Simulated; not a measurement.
# Na_i (void) in SiC (F-43m), charge +1, part 2 of 2

How does the lattice of SiC (F-43m) respond to Na_i (void) at charge +1, and which states lie at the filling edge? The model is a cell of 54 host atoms with 1 Na put in.

Plane-wave PAW DFT, r2SCAN; relaxation and single points of a defect supercell at fixed charge in a uniform background.

So far: The starting structure; Relaxation, r2SCAN.

## 3. Single point on the relaxed structure

Level of this step: plane-wave PAW DFT, r2SCAN; single point of a charged defect supercell on the structure relaxed with r2SCAN; PAW set soft_1.

This run also reports how far each state near the gap is spread.

File qp1.point/input.yaml:

```yaml
crystal:
  checkpoint: "../qp1.relax.run"
  host: checkpoint
total_charge: 1
basis:
  ecutwfc: 500
  xc_grid: 2
hamiltonian:
  xc: r2scan
  pseudopotentials: { kind: paw, paw: { folder: soft_1 } }
kpoints:
  mp_grid: { grid: [2, 2, 2], shift: [0.5, 0.5, 0.5] }
scf:
  occupations: { method: fixed }
  max_iter: 100
output:
  forces: true
  eigenvalues: true
  charged_corrections:
    epsilon: 7.06
    static_epsilon: 10.43
    defect_position: [0.25, 0.25, 0.916667]
  eigenstates: { localisation: true }
  populations: true
  band_densities: [{ bands: [v1, v1] }, { bands: [c1, c1] }]
  write_density: true
  write_potential: true
  volumetric_format: npy
  elf: true
checkpoint:
  read: "../qp1.relax.run"
  write: "../qp1.point.run"
  compress: false
  write_wavefunctions: false
  write_every: 100000
```

On the command line:

```console
> dft run input.yaml --threads 4 --pin off --max-ram 7536MiB --backend cpu --events-out ev --progress --plain --runs-dir out
```

Numbers of over 12 decimals in the logs are rounded to 6 here.

The program printed:

```text
[...]
crystal.checkpoint: the structure is that of <dir>, a `relax` run, at its step 5: its result, under r2scan at a charge of 1 e; 55 atoms read, 0 with a starting moment; crystal.structure_sha256 for this input is
[...]
Crystal: 55 atoms, lattice volume = 558.142 Å³
Basis set: ecut = 500 eV, 14163 PW (Γ), exchange–correlation on 144×144×144 points (8 copies of the dense FFT grid, shifted against one another)
Bands: 167, of which v1, the nominal top of the filled ones, is band 112 counted from 1 (111 counted from 0)
Symmetry: 1 space group operations
[...]
k-points: 4 of 8 (time reversal used)
[...]
SCF iter   1: F=—  HF=-25557.969063 eV  |F-HF|=—  |Δ(HF+E_count)|=         —  Δρ=9.57e-7  dr2=4.01e-9  dr2_τ=1.40e-10  ethr=5.67e-12  ⟨swp⟩=3.0  Hψ=1570  notcnv=0
[...]
SCF iter   2: F=-25557.969063 eV  HF=-25557.969063 eV  |F-HF|=1.16e-9  |Δ(HF+E_count)|=   1.93e-9  Δρ=6.09e-7  dr2=1.64e-9  dr2_τ=3.08e-11  ethr=1.79e-12  ⟨swp⟩=7.0  Hψ=3030  notcnv=0
SCF 1 converged in 2 iterations: F = -25557.969063 eV  dr2 = 1.64e-9
[...]
SCF converged after 2 iterations
Free energy (F): -25557.969063 eV
[...]
Internal energy: -25557.969063 eV  (E = F + TS)
E sigma→0 (E₀):  -25557.969063 eV
Fermi energy:    9.536179 eV
[...]
--- Forces (eV/Å), atoms counted from 1 ---
  atom   1  Si     0.00047098     0.00129692    -0.00303530
  atom   2  C      0.00213777    -0.00003918     0.00880295
  [... 4 atoms left out ...]
  atom   7  Si    -0.00431385    -0.01143046    -0.01088473
  atom   8  C     -0.00390291     0.00502964     0.00220081
  [... 3 atoms left out ...]
  atom  12  C      0.00401000     0.00533345    -0.00197633
  [... 6 atoms left out ...]
  atom  19  Si    -0.00839886     0.00305986    -0.00700236
  [... 4 atoms left out ...]
  atom  24  C      0.00572783    -0.00059374     0.00330994
  atom  25  Si     0.01154316     0.00064734     0.00620000
  [... 3 atoms left out ...]
  atom  29  Si    -0.00748630    -0.00753729     0.00108905
  atom  30  C      0.00096795     0.00192805    -0.00110448
  [... 24 atoms left out ...]
  atom  55  Na     0.00181124     0.00184801    -0.00006286
  max |Σ_I F_I| component: 1.75e-3 eV/Å
--- Charged-cell corrections in eV (Makov–Payne, q = +1.000 e, ε = 7.060 of the electrons, 10.430 with the ions) ---
[...]
E_corr1          = +0.357746  (monopole, q²α_M/2εL)
  F Makov-Payne    = n/a  (the rows are of the electrons' constant alone; dft place-levels tells what screens the charge)
[...]
--- Band table (eV) ---
[...]
[... further k-points left out ...]
--- Löwdin populations: 55 sites ---
  site symbol       q [e]
     0     Si      2.9392
     1      C      4.9738
  [... 4 atoms left out ...]
     6     Si      3.0255
     7      C      4.9741
  [... 3 atoms left out ...]
    11      C      4.9739
  [... 6 atoms left out ...]
    18     Si      3.0254
  [... 4 atoms left out ...]
    23      C      4.9739
    24     Si      3.0256
  [... 3 atoms left out ...]
    28     Si      3.0254
    29      C      4.9741
  [... 24 atoms left out ...]
    54     Na      8.1212
  spilling = 0.009793 (of n_electrons = 224.000000)
--- Band densities, each state counted as filled ---
  window                                       electrons  max residual (eV)  cut levels
  bands: [v1, v1]                               2.000000             3.0e-9           1
  bands: [c1, c1]                               2.000000             4.5e-5           1
```

It took 24 s on 4 threads of Arm Neoverse V1, shared host; peak memory 2.4 GiB.

States next to the filling edge at the first k-point, on the run's own zero (eigenstates.tsv). The participation number counts the atoms that a state is spread over, of 55; bands count from 0.

```csv
spin,band,energy (eV),occupation,participation,largest share on,share
both,106,8.765,2.00,36.6,C48,0.04
both,107,8.902,2.00,36.7,C6,0.05
both,108,8.982,2.00,40.3,C6,0.04
both,109,8.982,2.00,40.3,C6,0.04
both,110,9.536,2.00,37.7,C4,0.04
both,111,9.536,2.00,37.7,C42,0.04
both,112,12.339,0.00,48.5,Si19,0.04
both,113,12.339,0.00,48.5,Si7,0.04
both,114,12.595,0.00,48.3,Si33,0.03
both,115,13.096,0.00,47.4,Si7,0.04
both,116,13.096,0.00,47.4,Si29,0.04
```

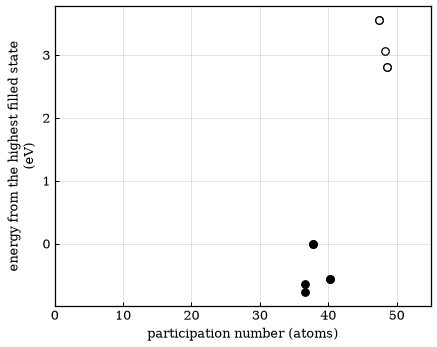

States next to the filling edge at the first k-point: energy against spread. Filled marks are occupied, open marks empty.

Under r2SCAN at the first k-point of a 2×2×2 shifted mesh, the highest filled state is spread over 38 of 55 atoms, and the lowest empty one, 2.80 eV above it, is spread over 49 of 55 atoms.

Valence electrons by atom (Löwdin), nearest atoms first, with the excess over far atoms of the same element, which can also hold differences between inequivalent host sites (the log counts sites from 0):

```csv
atom,distance from the centre (Å),electrons,excess
Na55,0.00,8.121,-
Si29,2.08,3.025,0.104
Si7,2.09,3.026,0.104
Si19,2.09,3.025,0.104
Si25,2.09,3.026,0.104
C12,2.20,4.974,0.005
C24,2.21,4.974,0.005
C30,2.21,4.974,0.006
```

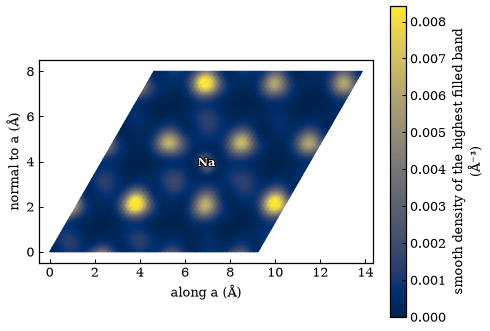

Smooth density of the highest filled band in the ac plane at fractional y = 0.250, through the centre, with atoms of Na within 0.45 Å of it.

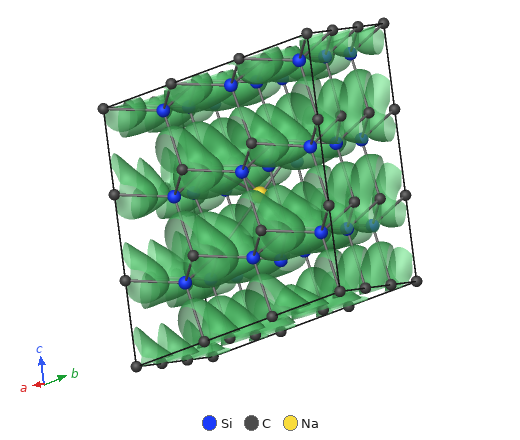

Surface of smooth density of the highest filled band = 0.0059 Å⁻³, which holds about 70 % of the integral of its size. Bonds to atoms that aren't drawn are left out.

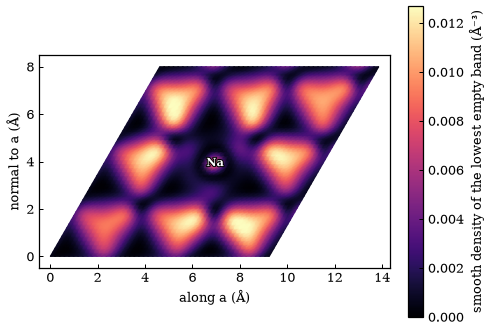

Smooth density of the lowest empty band in the ac plane at fractional y = 0.250, through the centre, with atoms of Na within 0.45 Å of it.

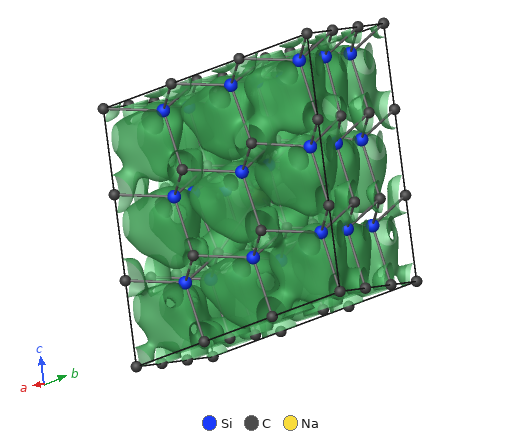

Surface of smooth density of the lowest empty band = 0.0036 Å⁻³, which holds about 70 % of the integral of its size. Bonds to atoms that aren't drawn are left out.

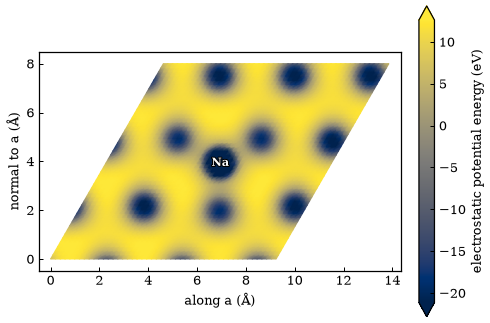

Electrostatic potential energy in the ac plane at fractional y = 0.250, through the centre, with atoms of Na within 0.45 Å of it. With pseudopotentials it is smooth inside the atoms' cores, unlike the true potential.

From the caveats of place-levels on the r2SCAN run of this state at a 2×2×2 shifted mesh, each cut to its opening words:

- charge +1: it parts from the run at its places by a charge that spreads by about 3 Å along one vector (1.3 Å or more is wide), by its potential at epsilon 7.06, taken for [...]
- charge +1: its alignment with the host at atomic sites is doubtful: the mean over the far sites moves by -0.1703 eV from their farther parts to their nearer, more than [...]

## 4. What came out

```
charge                                                                 : +1
total moment                                                           : none, the run has no spin polarisation
energy gained in the first finished relaxation of this state as set up : 4.79 eV, from the start as set up
largest displacement from the places given at the start                : 0.20 Å
neighbours of Na55                                                     : Si 2.09, Si 2.09, Si 2.09, Si 2.09, C 2.21, C 2.21, C 2.21, C 2.21, C 2.21, C 2.21 Å
highest filled state at the first k-point                              : spread over 38 of 55 atoms
lowest empty state at the first k-point                                : 2.80 eV above it, spread over 49 of 55 atoms
```

At charge +1 the cell relaxes by 4.79 eV from its start (a figure that depends in part on that start) in its first finished relaxation; after the last one (r2SCAN) atoms stand up to 0.20 Å from the places given at the start; at the first k-point the highest filled state is spread over 38 of 55 atoms and the lowest empty one lies 2.80 eV above it. place-levels (r2SCAN) holds charge +1 at 0 μB, and puts (+1/0) at 1.76 eV (with band filling) above the valence top, with a gap of 1.71 eV. The energy fell by 4.789 eV from the randomly displaced start; against the sites as typed, Si29 ends farthest off, by 0.20 Å, once the mean shift is taken out. Against a neutral run at the same places, place-levels reads the difference in charge as wide (3.00 Å where it is widest against the cell, wide from 1.31 Å); the carrier so read can be that of either run. Keep in mind: r2SCAN makes the gap too small and tends to spread out bound carriers.

[Logs are printed without paths, hosts, clocks, repeated set-up lines and the standing remarks that a program may print on its own settings, such as how far it seeks lower states.]

[Hosts, paths, dates, database ids (printed as entryN), source tags and the programs' standing remarks are cut or masked in the printed files.]

[A defect's name tells the site on which it was built; relaxed atoms can leave that site.]

[For some hosts the program warned that the k-mesh of the response run may be too coarse for force constants and the static dielectric constant; such warnings are not shown here.]
